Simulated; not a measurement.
**NaB+ (doublet): wB97M-V, B2PLYP over a scan of the distance B1–Na2, cc-pVQZ**

Aim: run NaB+ (doublet) with these functionals over a scan of the distance B1–Na2, and hold them against the top wave-function level at the same points.

Computed with an electronic-structure code, Gaussian basis. Level: cc-pVQZ, all electrons in the functionals, frozen cores in the correlation of double hybrids and RPA.

The runs, in order: wB97M-V, B2PLYP, at 2.269 Å; 2.580 Å; 2.860 Å; 3.160 Å; 3.477 Å; 3.996 Å; 4.560 Å; 5.325 Å; 6.303 Å; 7.718 Å; 9.603 Å.

47 further runs of the same task are left out: 16 for a known fault of the program, 28 that didn't finish, 3 set aside as unsound or not needed.

### Step 1. The system

The geometry derives from a PBE0/def2-TZVP stationary point (not a proven minimum). One bond is set to the value named and the two fragments are kept rigid.

2 atoms, charge 1, spin multiplicity 2.

Atoms are counted from 1 here; the program's logs count them from 0.

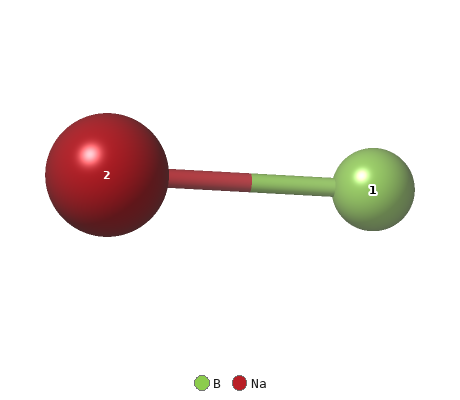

The structure; boron green, sodium red; atoms are numbered from 1 in the order of the file.

No dispersion term is added; wB97M-V holds VV10 nonlocal correlation.

The geometry shown and the zero of energy belong to the point 2.860 Å. The yardstick, UCCSD(T), and other wave-function levels (R restricted, U unrestricted, valence and pair active spaces) come from earlier runs.

### Step 2. wB97M-V, 2.269 Å

File in.yaml:

```yaml
crystal:
  periodic: [false, false, false]
  atoms:
    - {symbol: B, position_ang: [0.000000, 0.000000, 0.000000]}
    - {symbol: Na, position_ang: [0.000000, 0.000000, 2.269000]}
basis:
  gaussian: {orbitals: cc-pVQZ}
total_charge: 1
magnetization: {spin_polarized: true, initial_magnetization: 1}
hamiltonian: {xc: {name: wB97M-V}}
output: {forces: true, orbitals: {seedname: orbitals}}
```

The run is started by

```
> dft run in.yaml --threads 1 --pin off --events-out ev --progress --plain --max-ram 2393MiB
```

Output, cut to the lines that bear on the results:

```text
Functional definition: wB97M-V
  name "wB97M-V"
  cite "Mardirossian & Head-Gordon, J. Chem. Phys. 144, 214110 (2016) doi:10.1063/1.4952647"
  cite "Becke, J. Chem. Phys. 107, 8554 (1997) doi:10.1063/1.475007"
  cite "Vydrov & Van Voorhis, J. Chem. Phys. 133, 244103 (2010) doi:10.1063/1.3521275"
  # Of w^i u^j: cxij and so on, Table III.
[...]
  gx(w, u) = 1 - cx + cx01*u + cx10*w
  gss(w, u) = css00 + css04*u^4 + css10*w + css20*w^2 + css43*w^4*u^3
  gos(w, u) = cos00 + cos10*w + (cos20 + cos21*u)*w^2 + (cos60 + cos61*u)*w^6
[...]
      + integral(e_c_pw_mod_opposite_spin*gos(b97_w_opposite, b97_u_opposite)) + vv10(b, c)
433 factors; their error is unknown
171 factors; integrals over basis functions are off by at most 1.2e-4 eV
[...]
mean field -5081.23210598 eV, -186.7318357119 hartree, gradient 2.0e-5 eV, S^2 0.750786; 1 other end points of the search recorded, 0 dependent functions left out
[...]
reference -5081.23215456 eV, -186.7318374973 hartree; 8, 7 occupied and 106, 107 virtual orbitals, 433 factors
Total energy: -5081.23215456 eV, -186.7318374973 hartree
Atom 0 at     0.000000     0.000000     0.000000 Å, force    -0.000000    -0.000000    -1.982825 eV/Å
Atom 1 at     0.000000     0.000000     2.269000 Å, force    -0.000000     0.000000     1.982825 eV/Å
Dipole moment:     0.000000    -0.000000     0.352094 e Å
```

Wall time 24 s (1 thread of Arm Neoverse V1, shared host); peak memory 0.32 GiB.

From the report: ⟨S²⟩ of the determinant 0.751 (pure doublet: 0.75).

### Step 3. wB97M-V, 2.580 Å

in.yaml, as its differences from that of step 2:

```diff
@@ -4,3 +4,3 @@
     - {symbol: B, position_ang: [0.000000, 0.000000, 0.000000]}
-    - {symbol: Na, position_ang: [0.000000, 0.000000, 2.269000]}
+    - {symbol: Na, position_ang: [0.000000, 0.000000, 2.580000]}
 basis:
```

The command is unchanged.

Output, cut to the lines that bear on the results:

```text
Functional definition: wB97M-V
  name "wB97M-V"
  cite "Mardirossian & Head-Gordon, J. Chem. Phys. 144, 214110 (2016) doi:10.1063/1.4952647"
  cite "Becke, J. Chem. Phys. 107, 8554 (1997) doi:10.1063/1.475007"
  cite "Vydrov & Van Voorhis, J. Chem. Phys. 133, 244103 (2010) doi:10.1063/1.3521275"
  # Of w^i u^j: cxij and so on, Table III.
[...]
  gx(w, u) = 1 - cx + cx01*u + cx10*w
  gss(w, u) = css00 + css04*u^4 + css10*w + css20*w^2 + css43*w^4*u^3
  gos(w, u) = cos00 + cos10*w + (cos20 + cos21*u)*w^2 + (cos60 + cos61*u)*w^6
[...]
      + integral(e_c_pw_mod_opposite_spin*gos(b97_w_opposite, b97_u_opposite)) + vv10(b, c)
433 factors; their error is unknown
171 factors; integrals over basis functions are off by at most 1.2e-4 eV
[...]
mean field -5081.58793987 eV, -186.7449123660 hartree, gradient 1.1e-5 eV, S^2 0.750800; 1 other end points of the search recorded, 0 dependent functions left out
[...]
reference -5081.58798964 eV, -186.7449141951 hartree; 8, 7 occupied and 106, 107 virtual orbitals, 433 factors
Total energy: -5081.58798964 eV, -186.7449141951 hartree
Atom 0 at     0.000000     0.000000     0.000000 Å, force    -0.000000    -0.000000    -0.531607 eV/Å
Atom 1 at     0.000000     0.000000     2.580000 Å, force    -0.000000     0.000000     0.531607 eV/Å
Dipole moment:    -0.000000    -0.000000     0.404827 e Å
```

It took 23 s on 1 thread of Arm Neoverse V1, shared host; peak memory 0.32 GiB.

From the report: ⟨S²⟩ of the determinant 0.751 (pure doublet: 0.75).

### Step 4. wB97M-V, 2.860 Å

File in.yaml:

```yaml
crystal:
  periodic: [false, false, false]
  atoms:
    - {symbol: B, position_ang: [0.000000, 0.000000, 0.000000]}
    - {symbol: Na, position_ang: [0.000000, 0.000000, 2.860400]}
basis:
  gaussian: {orbitals: cc-pVQZ}
total_charge: 1
magnetization: {spin_polarized: true, initial_magnetization: 1}
hamiltonian: {xc: {name: wB97M-V}}
output: {orbitals: {seedname: orbitals}}
```

Launched as before.

Output, cut to the lines that bear on the results:

```text
Functional definition: wB97M-V
  name "wB97M-V"
  cite "Mardirossian & Head-Gordon, J. Chem. Phys. 144, 214110 (2016) doi:10.1063/1.4952647"
  cite "Becke, J. Chem. Phys. 107, 8554 (1997) doi:10.1063/1.475007"
  cite "Vydrov & Van Voorhis, J. Chem. Phys. 133, 244103 (2010) doi:10.1063/1.3521275"
  # Of w^i u^j: cxij and so on, Table III.
[...]
  gx(w, u) = 1 - cx + cx01*u + cx10*w
  gss(w, u) = css00 + css04*u^4 + css10*w + css20*w^2 + css43*w^4*u^3
  gos(w, u) = cos00 + cos10*w + (cos20 + cos21*u)*w^2 + (cos60 + cos61*u)*w^6
[...]
      + integral(e_c_pw_mod_opposite_spin*gos(b97_w_opposite, b97_u_opposite)) + vv10(b, c)
433 factors; their error is unknown
171 factors; integrals over basis functions are off by at most 1.2e-4 eV
[...]
mean field -5081.65373962 eV, -186.7473304623 hartree, gradient 9.4e-6 eV, S^2 0.750823; 1 other end points of the search recorded, 0 dependent functions left out
reference -5081.65379015 eV, -186.7473323192 hartree; 8, 7 occupied and 106, 107 virtual orbitals, 433 factors
Total energy: -5081.65379015 eV, -186.7473323192 hartree
```

Wall time 22 s (1 thread of Arm Neoverse V1, shared host); peak memory 0.32 GiB.

From the report: ⟨S²⟩ of the determinant 0.751 (pure doublet: 0.75).

### Step 5. wB97M-V, 3.160 Å

File in.yaml:

```yaml
crystal:
  periodic: [false, false, false]
  atoms:
    - {symbol: B, position_ang: [0.000000, 0.000000, 0.000000]}
    - {symbol: Na, position_ang: [0.000000, 0.000000, 3.160000]}
basis:
  gaussian: {orbitals: cc-pVQZ}
total_charge: 1
magnetization: {spin_polarized: true, initial_magnetization: 1}
hamiltonian: {xc: {name: wB97M-V}}
output: {forces: true, orbitals: {seedname: orbitals}}
```

Launched as before.

Output, cut to the lines that bear on the results:

```text
Functional definition: wB97M-V
  name "wB97M-V"
  cite "Mardirossian & Head-Gordon, J. Chem. Phys. 144, 214110 (2016) doi:10.1063/1.4952647"
  cite "Becke, J. Chem. Phys. 107, 8554 (1997) doi:10.1063/1.475007"
  cite "Vydrov & Van Voorhis, J. Chem. Phys. 133, 244103 (2010) doi:10.1063/1.3521275"
  # Of w^i u^j: cxij and so on, Table III.
[...]
  gx(w, u) = 1 - cx + cx01*u + cx10*w
  gss(w, u) = css00 + css04*u^4 + css10*w + css20*w^2 + css43*w^4*u^3
  gos(w, u) = cos00 + cos10*w + (cos20 + cos21*u)*w^2 + (cos60 + cos61*u)*w^6
[...]
      + integral(e_c_pw_mod_opposite_spin*gos(b97_w_opposite, b97_u_opposite)) + vv10(b, c)
433 factors; their error is unknown
171 factors; integrals over basis functions are off by at most 1.3e-4 eV
[...]
mean field -5081.62130727 eV, -186.7461385956 hartree, gradient 4.0e-6 eV, S^2 0.750854; 1 other end points of the search recorded, 0 dependent functions left out
[...]
reference -5081.62135883 eV, -186.7461404902 hartree; 8, 7 occupied and 106, 107 virtual orbitals, 433 factors
Total energy: -5081.62135883 eV, -186.7461404902 hartree
Atom 0 at     0.000000     0.000000     0.000000 Å, force    -0.000000    -0.000000     0.193723 eV/Å
Atom 1 at     0.000000     0.000000     3.160000 Å, force     0.000000     0.000000    -0.193723 eV/Å
Dipole moment:     0.000000     0.000000     0.558777 e Å
```

It took 24 s on 1 thread of Arm Neoverse V1, shared host; peak memory 0.32 GiB.

From the report: ⟨S²⟩ of the determinant 0.751 (pure doublet: 0.75).

From 2.860 Å: +0.032 eV.

### Step 6. wB97M-V, 3.477 Å

in.yaml, as its differences from that of step 5:

```diff
@@ -4,3 +4,3 @@
     - {symbol: B, position_ang: [0.000000, 0.000000, 0.000000]}
-    - {symbol: Na, position_ang: [0.000000, 0.000000, 3.160000]}
+    - {symbol: Na, position_ang: [0.000000, 0.000000, 3.477000]}
 basis:
```

Same command.

Output, cut to the lines that bear on the results:

```text
Functional definition: wB97M-V
  name "wB97M-V"
  cite "Mardirossian & Head-Gordon, J. Chem. Phys. 144, 214110 (2016) doi:10.1063/1.4952647"
  cite "Becke, J. Chem. Phys. 107, 8554 (1997) doi:10.1063/1.475007"
  cite "Vydrov & Van Voorhis, J. Chem. Phys. 133, 244103 (2010) doi:10.1063/1.3521275"
  # Of w^i u^j: cxij and so on, Table III.
[...]
  gx(w, u) = 1 - cx + cx01*u + cx10*w
  gss(w, u) = css00 + css04*u^4 + css10*w + css20*w^2 + css43*w^4*u^3
  gos(w, u) = cos00 + cos10*w + (cos20 + cos21*u)*w^2 + (cos60 + cos61*u)*w^6
[...]
      + integral(e_c_pw_mod_opposite_spin*gos(b97_w_opposite, b97_u_opposite)) + vv10(b, c)
433 factors; their error is unknown
171 factors; integrals over basis functions are off by at most 1.5e-4 eV
[...]
mean field -5081.54768421 eV, -186.7434329980 hartree, gradient 5.9e-6 eV, S^2 0.750893; 1 other end points of the search recorded, 0 dependent functions left out
[...]
reference -5081.54773665 eV, -186.7434349252 hartree; 8, 7 occupied and 106, 107 virtual orbitals, 433 factors
Total energy: -5081.54773665 eV, -186.7434349252 hartree
Atom 0 at     0.000000     0.000000     0.000000 Å, force     0.000000    -0.000000     0.254355 eV/Å
Atom 1 at     0.000000     0.000000     3.477000 Å, force     0.000000     0.000000    -0.254355 eV/Å
Dipole moment:    -0.000000    -0.000000     0.662393 e Å
```

It took 21 s on 1 thread of Arm Neoverse V1, shared host; peak memory 0.32 GiB.

From the report: ⟨S²⟩ of the determinant 0.751 (pure doublet: 0.75).

From 2.860 Å: +0.106 eV.

### Step 7. wB97M-V, 3.996 Å

in.yaml, as its differences from that of step 6:

```diff
@@ -4,3 +4,3 @@
     - {symbol: B, position_ang: [0.000000, 0.000000, 0.000000]}
-    - {symbol: Na, position_ang: [0.000000, 0.000000, 3.477000]}
+    - {symbol: Na, position_ang: [0.000000, 0.000000, 3.996000]}
 basis:
```

Same command.

Output, cut to the lines that bear on the results:

```text
Functional definition: wB97M-V
  name "wB97M-V"
  cite "Mardirossian & Head-Gordon, J. Chem. Phys. 144, 214110 (2016) doi:10.1063/1.4952647"
  cite "Becke, J. Chem. Phys. 107, 8554 (1997) doi:10.1063/1.475007"
  cite "Vydrov & Van Voorhis, J. Chem. Phys. 133, 244103 (2010) doi:10.1063/1.3521275"
  # Of w^i u^j: cxij and so on, Table III.
[...]
  gx(w, u) = 1 - cx + cx01*u + cx10*w
  gss(w, u) = css00 + css04*u^4 + css10*w + css20*w^2 + css43*w^4*u^3
  gos(w, u) = cos00 + cos10*w + (cos20 + cos21*u)*w^2 + (cos60 + cos61*u)*w^6
[...]
      + integral(e_c_pw_mod_opposite_spin*gos(b97_w_opposite, b97_u_opposite)) + vv10(b, c)
433 factors; their error is unknown
171 factors; integrals over basis functions are off by at most 1.6e-4 eV
[...]
mean field -5081.41756584 eV, -186.7386512360 hartree, gradient 4.6e-6 eV, S^2 0.750960; 1 other end points of the search recorded, 0 dependent functions left out
[...]
reference -5081.41761966 eV, -186.7386532139 hartree; 8, 7 occupied and 106, 107 virtual orbitals, 433 factors
Total energy: -5081.41761966 eV, -186.7386532139 hartree
Atom 0 at     0.000000     0.000000     0.000000 Å, force     0.000000     0.000000     0.234432 eV/Å
Atom 1 at     0.000000     0.000000     3.996000 Å, force     0.000000     0.000000    -0.234432 eV/Å
Dipole moment:     0.000000    -0.000000     0.853550 e Å
```

It took 22 s on 1 thread of Arm Neoverse V1, shared host; peak memory 0.32 GiB.

From the report: ⟨S²⟩ of the determinant 0.751 (pure doublet: 0.75).

From 2.860 Å: +0.236 eV.

### Step 8. wB97M-V, 4.560 Å

in.yaml, as its differences from that of step 7:

```diff
@@ -4,3 +4,3 @@
     - {symbol: B, position_ang: [0.000000, 0.000000, 0.000000]}
-    - {symbol: Na, position_ang: [0.000000, 0.000000, 3.996000]}
+    - {symbol: Na, position_ang: [0.000000, 0.000000, 4.560000]}
 basis:
```

The command is unchanged.

Output, cut to the lines that bear on the results:

```text
Functional definition: wB97M-V
  name "wB97M-V"
  cite "Mardirossian & Head-Gordon, J. Chem. Phys. 144, 214110 (2016) doi:10.1063/1.4952647"
  cite "Becke, J. Chem. Phys. 107, 8554 (1997) doi:10.1063/1.475007"
  cite "Vydrov & Van Voorhis, J. Chem. Phys. 133, 244103 (2010) doi:10.1063/1.3521275"
  # Of w^i u^j: cxij and so on, Table III.
[...]
  gx(w, u) = 1 - cx + cx01*u + cx10*w
  gss(w, u) = css00 + css04*u^4 + css10*w + css20*w^2 + css43*w^4*u^3
  gos(w, u) = cos00 + cos10*w + (cos20 + cos21*u)*w^2 + (cos60 + cos61*u)*w^6
[...]
      + integral(e_c_pw_mod_opposite_spin*gos(b97_w_opposite, b97_u_opposite)) + vv10(b, c)
433 factors; their error is unknown
171 factors; integrals over basis functions are off by at most 1.7e-4 eV
[...]
mean field -5081.30217216 eV, -186.7344105966 hartree, gradient 6.9e-6 eV, S^2 0.751006; 1 other end points of the search recorded, 0 dependent functions left out
[...]
reference -5081.30222795 eV, -186.7344126467 hartree; 8, 7 occupied and 106, 107 virtual orbitals, 433 factors
Total energy: -5081.30222795 eV, -186.7344126467 hartree
Atom 0 at     0.000000     0.000000     0.000000 Å, force     0.000000    -0.000000     0.173010 eV/Å
Atom 1 at     0.000000     0.000000     4.560000 Å, force    -0.000000     0.000000    -0.173010 eV/Å
Dipole moment:    -0.000000     0.000000     1.087299 e Å
```

Wall time 22 s (1 thread of Arm Neoverse V1, shared host); peak memory 0.31 GiB.

From the report: ⟨S²⟩ of the determinant 0.751 (pure doublet: 0.75).

From 2.860 Å: +0.352 eV.

### Step 9. wB97M-V, 5.325 Å

File in.yaml:

```yaml
crystal:
  periodic: [false, false, false]
  atoms:
    - {symbol: B, position_ang: [0.000000, 0.000000, 0.000000]}
    - {symbol: Na, position_ang: [0.000000, 0.000000, 5.325000]}
basis:
  gaussian: {orbitals: cc-pVQZ}
total_charge: 1
magnetization: {spin_polarized: true, initial_magnetization: 1}
hamiltonian: {xc: {name: wB97M-V}}
output: {orbitals: {seedname: orbitals}}
```

Same command.

Output, cut to the lines that bear on the results:

```text
Functional definition: wB97M-V
  name "wB97M-V"
  cite "Mardirossian & Head-Gordon, J. Chem. Phys. 144, 214110 (2016) doi:10.1063/1.4952647"
  cite "Becke, J. Chem. Phys. 107, 8554 (1997) doi:10.1063/1.475007"
  cite "Vydrov & Van Voorhis, J. Chem. Phys. 133, 244103 (2010) doi:10.1063/1.3521275"
  # Of w^i u^j: cxij and so on, Table III.
[...]
  gx(w, u) = 1 - cx + cx01*u + cx10*w
  gss(w, u) = css00 + css04*u^4 + css10*w + css20*w^2 + css43*w^4*u^3
  gos(w, u) = cos00 + cos10*w + (cos20 + cos21*u)*w^2 + (cos60 + cos61*u)*w^6
[...]
      + integral(e_c_pw_mod_opposite_spin*gos(b97_w_opposite, b97_u_opposite)) + vv10(b, c)
433 factors; their error is unknown
171 factors; integrals over basis functions are off by at most 2.0e-4 eV
[...]
mean field -5081.20131988 eV, -186.7307043436 hartree, gradient 4.8e-6 eV, S^2 0.750990; 1 other end points of the search recorded, 0 dependent functions left out
reference -5081.20137813 eV, -186.7307064842 hartree; 8, 7 occupied and 106, 107 virtual orbitals, 433 factors
Total energy: -5081.20137813 eV, -186.7307064842 hartree
```

It took 23 s on 1 thread of Arm Neoverse V1, shared host; peak memory 0.31 GiB.

From the report: ⟨S²⟩ of the determinant 0.751 (pure doublet: 0.75).

From 2.860 Å: +0.452 eV.

### Step 10. wB97M-V, 6.303 Å

in.yaml, as its differences from that of step 9:

```diff
@@ -4,3 +4,3 @@
     - {symbol: B, position_ang: [0.000000, 0.000000, 0.000000]}
-    - {symbol: Na, position_ang: [0.000000, 0.000000, 5.325000]}
+    - {symbol: Na, position_ang: [0.000000, 0.000000, 6.303000]}
 basis:
```

The command is unchanged.

Output, cut to the lines that bear on the results:

```text
Functional definition: wB97M-V
  name "wB97M-V"
  cite "Mardirossian & Head-Gordon, J. Chem. Phys. 144, 214110 (2016) doi:10.1063/1.4952647"
  cite "Becke, J. Chem. Phys. 107, 8554 (1997) doi:10.1063/1.475007"
  cite "Vydrov & Van Voorhis, J. Chem. Phys. 133, 244103 (2010) doi:10.1063/1.3521275"
  # Of w^i u^j: cxij and so on, Table III.
[...]
  gx(w, u) = 1 - cx + cx01*u + cx10*w
  gss(w, u) = css00 + css04*u^4 + css10*w + css20*w^2 + css43*w^4*u^3
  gos(w, u) = cos00 + cos10*w + (cos20 + cos21*u)*w^2 + (cos60 + cos61*u)*w^6
[...]
      + integral(e_c_pw_mod_opposite_spin*gos(b97_w_opposite, b97_u_opposite)) + vv10(b, c)
433 factors; their error is unknown
171 factors; integrals over basis functions are off by at most 2.1e-4 eV
[...]
mean field -5081.13853939 eV, -186.7283972033 hartree, gradient 3.3e-6 eV, S^2 0.750960; 3 other end points of the search recorded, 0 dependent functions left out
reference -5081.13860073 eV, -186.7283994575 hartree; 8, 7 occupied and 106, 107 virtual orbitals, 433 factors
Total energy: -5081.13860073 eV, -186.7283994575 hartree
```

It took 23 s on 1 thread of Arm Neoverse V1, shared host; peak memory 0.31 GiB.

From the report: ⟨S²⟩ of the determinant 0.751 (pure doublet: 0.75).

From 2.860 Å: +0.515 eV.

### Step 11. wB97M-V, 7.718 Å

in.yaml, as its differences from that of step 10:

```diff
@@ -4,3 +4,3 @@
     - {symbol: B, position_ang: [0.000000, 0.000000, 0.000000]}
-    - {symbol: Na, position_ang: [0.000000, 0.000000, 6.303000]}
+    - {symbol: Na, position_ang: [0.000000, 0.000000, 7.718000]}
 basis:
```

Same command.

Output, cut to the lines that bear on the results:

```text
Functional definition: wB97M-V
  name "wB97M-V"
  cite "Mardirossian & Head-Gordon, J. Chem. Phys. 144, 214110 (2016) doi:10.1063/1.4952647"
  cite "Becke, J. Chem. Phys. 107, 8554 (1997) doi:10.1063/1.475007"
  cite "Vydrov & Van Voorhis, J. Chem. Phys. 133, 244103 (2010) doi:10.1063/1.3521275"
  # Of w^i u^j: cxij and so on, Table III.
[...]
  gx(w, u) = 1 - cx + cx01*u + cx10*w
  gss(w, u) = css00 + css04*u^4 + css10*w + css20*w^2 + css43*w^4*u^3
  gos(w, u) = cos00 + cos10*w + (cos20 + cos21*u)*w^2 + (cos60 + cos61*u)*w^6
[...]
      + integral(e_c_pw_mod_opposite_spin*gos(b97_w_opposite, b97_u_opposite)) + vv10(b, c)
433 factors; their error is unknown
171 factors; integrals over basis functions are off by at most 1.7e-4 eV
[...]
mean field -5081.10210988 eV, -186.7270584435 hartree, gradient 2.8e-6 eV, S^2 0.750969; 3 other end points of the search recorded, 0 dependent functions left out
reference -5081.10217567 eV, -186.7270608613 hartree; 8, 7 occupied and 106, 107 virtual orbitals, 433 factors
Total energy: -5081.10217567 eV, -186.7270608613 hartree
```

Wall time 22 s (1 thread of Arm Neoverse V1, shared host); peak memory 0.3 GiB.

From the report: ⟨S²⟩ of the determinant 0.751 (pure doublet: 0.75).

From 2.860 Å: +0.552 eV.

### Step 12. wB97M-V, 9.603 Å

in.yaml, as its differences from that of step 11:

```diff
@@ -4,3 +4,3 @@
     - {symbol: B, position_ang: [0.000000, 0.000000, 0.000000]}
-    - {symbol: Na, position_ang: [0.000000, 0.000000, 7.718000]}
+    - {symbol: Na, position_ang: [0.000000, 0.000000, 9.603000]}
 basis:
```

Launched as before.

Output, cut to the lines that bear on the results:

```text
Functional definition: wB97M-V
  name "wB97M-V"
  cite "Mardirossian & Head-Gordon, J. Chem. Phys. 144, 214110 (2016) doi:10.1063/1.4952647"
  cite "Becke, J. Chem. Phys. 107, 8554 (1997) doi:10.1063/1.475007"
  cite "Vydrov & Van Voorhis, J. Chem. Phys. 133, 244103 (2010) doi:10.1063/1.3521275"
  # Of w^i u^j: cxij and so on, Table III.
[...]
  gx(w, u) = 1 - cx + cx01*u + cx10*w
  gss(w, u) = css00 + css04*u^4 + css10*w + css20*w^2 + css43*w^4*u^3
  gos(w, u) = cos00 + cos10*w + (cos20 + cos21*u)*w^2 + (cos60 + cos61*u)*w^6
[...]
      + integral(e_c_pw_mod_opposite_spin*gos(b97_w_opposite, b97_u_opposite)) + vv10(b, c)
433 factors; their error is unknown
171 factors; integrals over basis functions are off by at most 1.7e-4 eV
[...]
mean field -5081.08512637 eV, -186.7264343110 hartree, gradient 5.7e-6 eV, S^2 0.750979; 3 other end points of the search recorded, 0 dependent functions left out
reference -5081.08517651 eV, -186.7264361533 hartree; 8, 7 occupied and 106, 107 virtual orbitals, 433 factors
Total energy: -5081.08517651 eV, -186.7264361533 hartree
```

Run time: 20 s. Hardware: 1 thread of Arm Neoverse V1, shared host.

From the report: ⟨S²⟩ of the determinant 0.751 (pure doublet: 0.75).

From 2.860 Å: +0.569 eV.

### Step 13. B2PLYP, 2.269 Å

File in.yaml:

```yaml
crystal:
  periodic: [false, false, false]
  atoms:
    - {symbol: B, position_ang: [0.000000, 0.000000, 0.000000]}
    - {symbol: Na, position_ang: [0.000000, 0.000000, 2.269000]}
basis:
  gaussian: {orbitals: cc-pVQZ}
total_charge: 1
magnetization: {spin_polarized: true, initial_magnetization: 1}
hamiltonian: {xc: {name: B2PLYP}}
correlation: {electrons: outside_noble_gas}
```

Launched as before.

Output, cut to the lines that bear on the results:

```text
Functional definition: B2PLYP
  name "B2PLYP"
  cite "Grimme, J. Chem. Phys. 124, 034108 (2006) doi:10.1063/1.2148954"
  cite "Becke, Phys. Rev. A 38, 3098 (1988) doi:10.1103/PhysRevA.38.3098"
  cite "Lee, Yang & Parr, Phys. Rev. B 37, 785 (1988) doi:10.1103/PhysRevB.37.785"
[...]
674 factors; integrals over basis functions are off by at most 1.1e-3 eV
[...]
mean field -5077.64901461 eV, -186.6001595328 hartree, gradient 5.1e-6 eV, S^2 0.754821; 4 other end points of the search recorded, 0 dependent functions left out
6 core orbitals not correlated: weight in the atoms' cores, before any rotation towards them, 1.000 or more for the frozen orbitals, at most 0.000 for the correlated occupied ones
reference -5077.64914042 eV, -186.6001641561 hartree; 2, 1 occupied and 106, 107 virtual orbitals, 674 factors
second order -1.62099712 eV of doubles, -0.00000000 eV of singles
Total energy: -5078.08680964 eV, -186.6162482033 hartree
```

Wall time 7.5 s (1 thread of Arm Neoverse V1, shared host).

From the report: ⟨S²⟩ of the determinant 0.755 (pure doublet: 0.75).

[end of part 1 of 2]
